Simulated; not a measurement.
# Bands of GeI₂ along high-symmetry lines

GeI₂ in the trigonal space group P3̄m1; a = 4.195 Å and c = 6.908 Å. The plot shows bands taken from a PBEsol calculation by the program (a plane-wave cutoff of 420 eV and 9 × 9 × 4 k-points). Dots are the computed points. Zero is the top of the valence band.

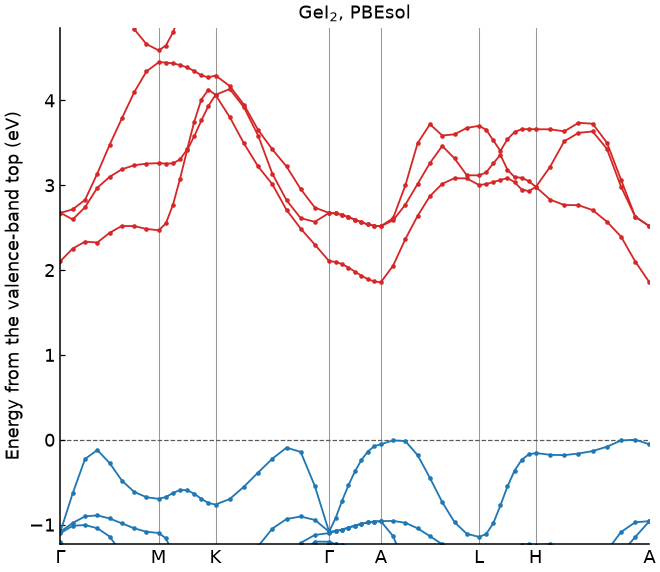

**Where on the path is the highest filled state?** Between A and H (about 12 % of the way from A). Another maximum, between A and L (about 13 % of the way from A), lies only 8 meV lower.

**Where is the bottom of the conduction band?** At A.

**Is the gap on this path direct, and how large is it?** Indirect, 1.85 eV; the smallest vertical gap is 1.91 eV.

PBEsol as a rule gives too small a gap, so the measured one is probably larger. Spin–orbit coupling is left out; with I in the crystal it would split and shift some of these bands, gaps included.

What the underlying runs cost (PBEsol, GeI2, 3 atoms, k-mesh 9×9×4, cutoff 420 eV), all on 2 threads of Arm Neoverse V2, shared host:

| run | dense mesh | wall time |
| --- | --- | --- |
| cell relaxation | – | 18 s |
| SCF, dense-mesh levels and bands, from a saved state | 18×18×8 | 21 s |
